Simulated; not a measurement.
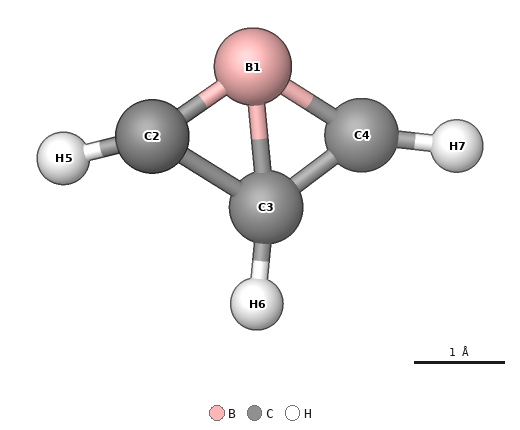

**Figure 1.** The structure (ball-and-stick view, seen at a tilt; atoms are numbered from 1 in the order of the input).

## Single-point calculation of C3H3B

System: C3H3B.
Method: RKS wB97M-V/def2-TZVPP.

The geometry is a minimum found at another level. The geometry comes from this level: PBE0-D4/def2-TZVP.

## The input
```yaml
crystal:
  periodic: [false, false, false]
  atoms:
    - {symbol: B, position_ang: [0.515483, 0.699577, -0.698304]}
    - {symbol: C, position_ang: [-0.873154, 0.785106, -0.590816]}
    - {symbol: C, position_ang: [-0.176009, -0.296976, 0.340150]}
    - {symbol: C, position_ang: [1.168115, -0.293379, 0.226081]}
    - {symbol: H, position_ang: [-1.798995, 0.579338, -1.094077]}
    - {symbol: H, position_ang: [-0.835449, -0.842420, 1.007136]}
    - {symbol: H, position_ang: [1.999998, -0.631245, 0.809840]}
basis:
  gaussian: {orbitals: def2-TZVPP}
hamiltonian: {xc: {name: wB97M-V}}
```

Run on 2 threads of Intel Xeon @ 2.50GHz, 11 GiB of memory available, shared host.

Command:
```bash
dft run in.yaml --threads 2 --pin off --events-out ev --progress --plain --max-ram 4352MiB
```

## Log
```
Functional definition: wB97M-V
  name "wB97M-V"
  cite "Mardirossian & Head-Gordon, J. Chem. Phys. 144, 214110 (2016) doi:10.1063/1.4952647"
  cite "Becke, J. Chem. Phys. 107, 8554 (1997) doi:10.1063/1.475007"
  cite "Vydrov & Van Voorhis, J. Chem. Phys. 133, 244103 (2010) doi:10.1063/1.3521275"
  # Of w^i u^j: cxij and so on, Table III.
  parameter omega = 0.3/bohr
  parameter cx = 0.15
  parameter cx01 = 1.007
  parameter cx10 = 0.259
  parameter css00 = 0.443
  parameter css04 = -1.437
  parameter css10 = -4.535
  parameter css20 = -3.390
  parameter css43 = 4.278
  parameter cos00 = 1.000
  parameter cos10 = 1.358
  parameter cos20 = 2.924
  parameter cos21 = -8.812
  parameter cos60 = -1.390
  parameter cos61 = 9.142
  parameter b = 6.0
  parameter c = 0.01
  gx(w, u) = 1 - cx + cx01*u + cx10*w
  gss(w, u) = css00 + css04*u^4 + css10*w + css20*w^2 + css43*w^4*u^3
  gos(w, u) = cos00 + cos10*w + (cos20 + cos21*u)*w^2 + (cos60 + cos61*u)*w^6
  exchange = spin_sum(e_x_unif_sr(omega)*gx(b97_w, b97_u_x)) + cx*exact_x_sr(omega) + exact_x_lr(omega)
  correlation = spin_sum(e_c_pw_mod_same_spin*gss(b97_w, b97_u_same))
      + integral(e_c_pw_mod_opposite_spin*gos(b97_w_opposite, b97_u_opposite)) + vv10(b, c)
886 factors; their error is unknown
226 factors; integrals over basis functions are off by at most 8.3e-6 eV
mean field evaluation 1: about -3825.9021 eV, gradient 4.5e1 eV
mean field evaluation 2: about -3827.9897 eV, gradient 3.4e1 eV
mean field evaluation 4: about -3830.7625 eV, gradient 2.6e0 eV
mean field evaluation 8: about -3830.7894 eV, gradient 1.2e-1 eV
mean field evaluation 16: about -3830.7876 eV, gradient 5.6e-4 eV
mean field -3830.78756299 eV, -140.7788463389 hartree, gradient 5.4e-5 eV, S^2 0.000000; 0 other end points of the search recorded, 0 dependent functions left out
reference -3830.78760516 eV, -140.7788478884 hartree; 13, 13 occupied and 153, 153 virtual orbitals, 886 factors
Total energy: -3830.78760516 eV, -140.7788478884 hartree
```

## Results in brief

```tsv
quantity	value
outcome	converged
total energy	−3830.7876 eV
SCF solution under orbital rotations	stable
wall time	10 s (CPU time 19 s)
peak memory	0.38 GiB
```
